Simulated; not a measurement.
# SrGaSnH: single-point calculation

SrGaSnH (P3m1, 4 atoms in the cell), computed with DFT, r2SCAN, PAW with the program's default frozen-core files, scalar-relativistic; levels at fixed fractional wave vectors of a strained or displaced cell, no spin polarisation.

The structure derives from an entry of the Crystallography Open Database. It belongs to a series of runs on one base structure; here: film at in-plane strain -0.005. Figures and captions count atoms from 1; the log counts them from 0 in places.

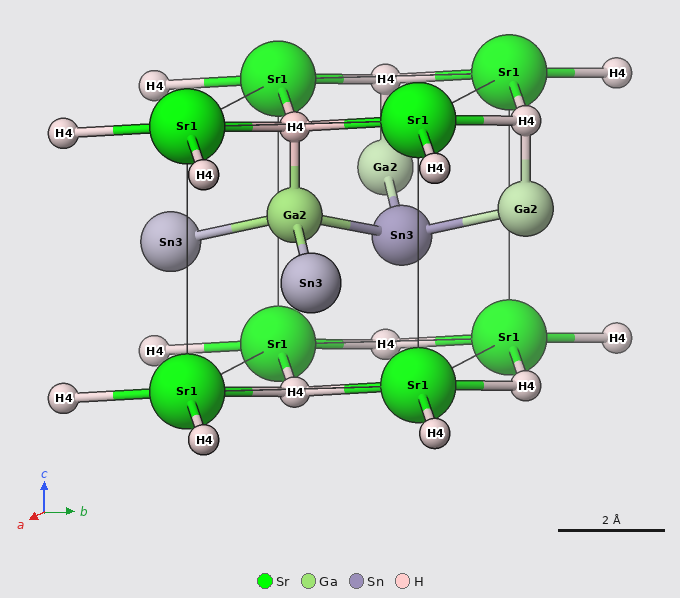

Fig. 1: The structure as given in the input (ball-and-stick view of the cell of the calculation, seen slightly off an axis; neighbours outside the cell are drawn fainter; atoms are numbered from 1 in the order of the input).

Input file:
```yaml
crystal:
  lattice:
    - [4.42570245499, 0.0, 0.0]
    - [-2.21285122749, 3.83277075561, 0.0]
    - [0.0, 0.0, 5.16777591533]
  atoms:
    - { symbol: Sr, position: [0.0, 0.0, 0.002149075905] }
    - { symbol: Ga, position: [0.666666666667, 0.333333333333, 0.60000706168] }
    - { symbol: Sn, position: [0.333333333333, 0.666666666667, 0.455318824487] }
    - { symbol: H, position: [0.666666666667, 0.333333333333, 0.931825037928] }
kpoints:
  mp_grid: { grid: [6, 6, 4] }
scf:
  occupations: { method: fixed }
  convergence: { dr2_threshold: 1.0e-10 }
hamiltonian:
  xc: r2scan
  pseudopotentials: { kind: paw }
output:
  forces: true
  stress: true
  eigenstates:
    kpoints:
      - [0.0, 0.0, 0.0]
      - [0.5, -0.5, 0.0]
      - [0.0, 0.5, 0.0]
      - [0.5, 0.0, 0.0]
      - [-0.666666667, 0.333333333, 0.0]
      - [0.0, 0.0, 0.5]
      - [-0.5, 0.0, -0.5]
      - [-0.5, 0.5, 0.5]
      - [0.0, -0.5, 0.5]
  eigenvalues: true
```

Launch command:
```bash
dft run input.yaml --threads 1 --pin off --max-ram 3072MiB --backend cpu --events-out ev --progress --plain --runs-dir out
```

The program's output:
```
Engine: dft, x86_64-unknown-linux-gnu
Pseudopotentials: kind: paw
Pseudopotential: Sr, paw, valence charge 10, recommended cutoff 500 eV (meta_gga), Sr.paw
Pseudopotential: Ga, paw, valence charge 13, recommended cutoff 500 eV (meta_gga), Ga.paw
Pseudopotential: Sn, paw, valence charge 14, recommended cutoff 500 eV (meta_gga), Sn.paw
Pseudopotential: H, paw, valence charge 1, recommended cutoff 500 eV (meta_gga), H.paw
Functional definition: r2SCAN
  parameter k0 = 0.174
  parameter k1 = 0.065
  parameter a1 = 4.9479
  exchange = r2scan_x(k0 = k0, k1 = k1, a1 = a1)
  correlation = r2scan_c
Crystal: 4 atoms, lattice volume = 87.659 Å³
Basis set: ecut = 500 eV, 2239 PW (Γ), exchange–correlation on 144×144×160 points (64 copies of the dense FFT grid, shifted against one another)
Bands: 23, of which v1, the nominal top of the filled ones, is band 19 counted from 1 (18 counted from 0)
Symmetry: 6 space group operations
Space group: P3m1 (ITA 156), of the structure as read, at distance tolerance 4.4e-5 Å
k-points: 24 of 144 (time reversal used)
Non-local potential: Sr, projectors of the file, l = 0: 3, l = 1: 2, l = 2: 2
Non-local potential: Ga, projectors of the file, l = 0: 2, l = 1: 2, l = 2: 3, l = 3: 1
Non-local potential: Sn, projectors of the file, l = 0: 2, l = 1: 2, l = 2: 2, l = 3: 2
Non-local potential: H, projectors of the file, l = 0: 2, l = 1: 1
PAW form: soft (Blöchl's): semilocal exchange-correlation on the pseudo side does not see the compensation charge
PAW frozen core: Sr, regenerated for the run's functional (the file was generated under x = pbe(κ = 0.804, μ = 0.2195149727645171), c = pbe(β = 0.06672455060314922))
PAW frozen core: Ga, regenerated for the run's functional (the file was generated under x = pbe(κ = 0.804, μ = 0.2195149727645171), c = pbe(β = 0.06672455060314922))
PAW frozen core: Sn, regenerated for the run's functional (the file was generated under x = pbe(κ = 0.804, μ = 0.2195149727645171), c = pbe(β = 0.06672455060314922))
PAW one-centre angular grid: Sr, 302 points (default); XC on 160 Gauss nodes
PAW one-centre angular grid: Ga, 590 points (default); XC on 160 Gauss nodes
PAW one-centre angular grid: Sn, 590 points (default); XC on 249 of its mesh's 2787 points in the sphere
PAW one-centre angular grid: H, 302 points (default); XC on 160 Gauss nodes
Initial density: superposition of atomic densities (neutral atoms: chi_scale 0, normalization atom), corrected by the library's trained network
Initial wavefunctions: pseudopotential atomic-orbital guess
Functional: x = r2scan, c = r2scan; τ floored in thin density (d = 2e-4 eV/Å³)
SCF iter   1: F=—  HF=-13402.140001 eV  |F-HF|=—  |Δ(HF+E_count)|=         —  Δρ=6.08e-3  dr2=3.29e-2  dr2_τ=1.12e-2  ethr=1.77e-3  ⟨swp⟩=5.6  Hψ=2473  notcnv=0  defer=29
preconditioner: auto → Resta (q_TF=auto, 2.373 Å⁻¹)  ε∞=2.8  [insulator: Δε(μ)=0.781 eV  Ē_g=17.611 eV  n_scr=20 (ndim 8)  ℏωp=23.8 eV  f_vac=0.000  ε∞_Penn≈2.8]
SCF iter   2: F=—  HF=-13402.189587 eV  |F-HF|=—  |Δ(HF+E_count)|=   4.96e-2  Δρ=2.46e-3  dr2=6.84e-3  dr2_τ=2.77e-4  ethr=8.65e-5  ⟨swp⟩=3.2  Hψ=1164  notcnv=0  defer=45
SCF iter   3: F=—  HF=-13402.189127 eV  |F-HF|=—  |Δ(HF+E_count)|=   4.60e-4  Δρ=1.59e-3  dr2=2.16e-3  dr2_τ=8.58e-5  ethr=1.80e-5  ⟨swp⟩=3.0  Hψ=883  notcnv=0  defer=45
SCF iter   4: F=—  HF=-13402.189283 eV  |F-HF|=—  |Δ(HF+E_count)|=   1.56e-4  Δρ=2.81e-4  dr2=5.48e-5  dr2_τ=2.71e-6  ethr=5.69e-6  ⟨swp⟩=3.2  Hψ=979  notcnv=0  defer=45
SCF iter   5: F=—  HF=-13402.189308 eV  |F-HF|=—  |Δ(HF+E_count)|=   2.43e-5  Δρ=8.27e-5  dr2=6.85e-6  dr2_τ=3.56e-7  ethr=1.44e-7  ⟨swp⟩=2.2  Hψ=1007  notcnv=0  defer=45
SCF iter   6: F=—  HF=-13402.189315 eV  |F-HF|=—  |Δ(HF+E_count)|=   7.44e-6  Δρ=1.89e-5  dr2=3.46e-7  dr2_τ=9.17e-9  ethr=1.80e-8  ⟨swp⟩=2.0  Hψ=984  notcnv=0  defer=36
SCF iter   7: F=—  HF=-13402.189317 eV  |F-HF|=—  |Δ(HF+E_count)|=   1.45e-6  Δρ=4.38e-6  dr2=1.91e-8  dr2_τ=7.98e-10  ethr=9.11e-10  ⟨swp⟩=2.0  Hψ=985  notcnv=0  defer=20
SCF iter   8: F=—  HF=-13402.189317 eV  |F-HF|=—  |Δ(HF+E_count)|=   1.45e-8  Δρ=1.04e-6  dr2=1.07e-9  dr2_τ=2.50e-11  ethr=5.03e-11  ⟨swp⟩=2.0  Hψ=944  notcnv=0  defer=20
SCF iter   9: F=-13402.189317 eV  HF=-13402.189317 eV  |F-HF|=7.28e-12  |Δ(HF+E_count)|=  7.51e-10  Δρ=2.32e-7  dr2=3.80e-11  dr2_τ=3.47e-12  ethr=1.00e-12  ⟨swp⟩=10.1  Hψ=3625  notcnv=0
SCF 1 converged in 9 iterations: F = -13402.189317 eV  dr2 = 3.80e-11
  greatest PAW one-centre occupation: 0.993 electrons in one spin orbital (limit 2), on the Ga atom at site 1 (counted from 0), in its partial waves of l = 2
NSCF: frozen V_eff on 9 k-points
SCF converged after 9 iterations
Free energy (F): -13402.189317 eV
Harris-Foulkes:  -13402.189317 eV  (|F-HF|=7.28e-12)
Internal energy: -13402.189317 eV  (E = F + TS)
E sigma→0 (E₀):  -13402.189317 eV
Fermi energy:    8.674765 eV
--- Per-component energies (eV) ---
  E_band       = -271.563654
  E_kinetic    = 562.507155
  E_local      = -3896.888136  (includes V_loc(G=0)·N_el)
  E_nonlocal   = 595.007216
  E_hartree    = 1817.361153
  E_xc         = -610.160196
  E_vxc        = -355.200588  (∫ρ·V_xc dr)
  E_paw        = -8879.594547  (= ΣΔE_a)
  E_vpaw       = -831.543299  (= ΣTr[D̂ρ^β])
  E_aug_tail   = -0.000475  (compensation charges beyond the density's cutoff)
  E_vtau       = 19.832084  (kinetic-family band-sum trace: ∫τ·v_τ [+ j·A + Jᵃ·Aᵃ] dr)
  E_ewald      = -2990.357700
  E_core_change = -0.063787  (= ΣΔE_core)
  E_smearing   = -0.000000  (= −TS)
  E_closure    = -0.000000  (closes the sum)
  Σ components = -13402.189317   (vs F -13402.189317, Δ=0.00e0)
--- Forces (eV/Å), atoms counted from 1 ---
  atom   1  Sr     0.00000000     0.00000000    -0.00039173
  atom   2  Ga     0.00000000     0.00000000    -0.00069439
  atom   3  Sn    -0.00000000    -0.00000000     0.00083458
  atom   4  H     -0.00000000    -0.00000000     0.00025136
  max |Σ_I F_I| component: 1.84e-7 eV/Å
--- Stress (GPa, compression-positive) ---
        0.733695      -0.000000      -0.000000
       -0.000000       0.733695      -0.000000
       -0.000000      -0.000000      -0.003424
  P = ⅓ Tr σ = 0.4880 GPa (4.880 kbar)
--- Band table (eV; the first three rows and the last of 24) ---
  k-point 0: bands = ["-28.4990", "-12.9921", "-12.9921", "-12.9040", "-12.9040", "-12.8916", "-9.9685", "-9.8306", "-9.8306", "-6.8767", "-6.7980", "-6.7980", "-6.7638", "-6.7638", "-1.7099", "3.4736", "6.7098", "8.0970", "8.0970", "9.6938", "11.8915", "11.8915", "12.5725"]
  k-point 1: bands = ["-28.4987", "-12.9919", "-12.9919", "-12.9047", "-12.9047", "-12.8907", "-9.9864", "-9.8293", "-9.8293", "-6.8745", "-6.7986", "-6.7986", "-6.7637", "-6.7637", "-1.4725", "2.6776", "7.4669", "8.3346", "8.3346", "9.9145", "10.9437", "10.9437", "12.1539"]
  k-point 2: bands = ["-28.4985", "-12.9917", "-12.9917", "-12.9053", "-12.9053", "-12.8899", "-10.0042", "-9.8280", "-9.8280", "-6.8723", "-6.7992", "-6.7992", "-6.7636", "-6.7636", "-1.1767", "1.9824", "8.2727", "8.6748", "8.6748", "9.6585", "10.3269", "10.3269", "11.6069"]
  k-point 23: bands = ["-28.4908", "-12.9884", "-12.9883", "-12.9097", "-12.9051", "-12.8811", "-9.9577", "-9.9370", "-9.9177", "-6.8500", "-6.8136", "-6.7889", "-6.7660", "-6.7558", "1.0847", "1.2455", "4.2223", "5.4809", "7.0135", "10.6985", "12.6912", "12.7746", "13.3530"]
```

Summary:

- outcome: converged
- space group (tolerance 0.01 Å): P3m1 (156)
- electrons treated: 38
- free energy: −13402.1893 eV
- Fermi energy: 8.675 eV
- gap on the k-point mesh: 0.76 eV
- pressure: 0.49 GPa
- largest force (length of the vector): 0.001 eV/Å
- hardware: 1 thread of Intel Xeon (Sapphire Rapids), 64 GiB of memory available, shared host
- wall time: 12 s
- peak memory: 0.61 GiB
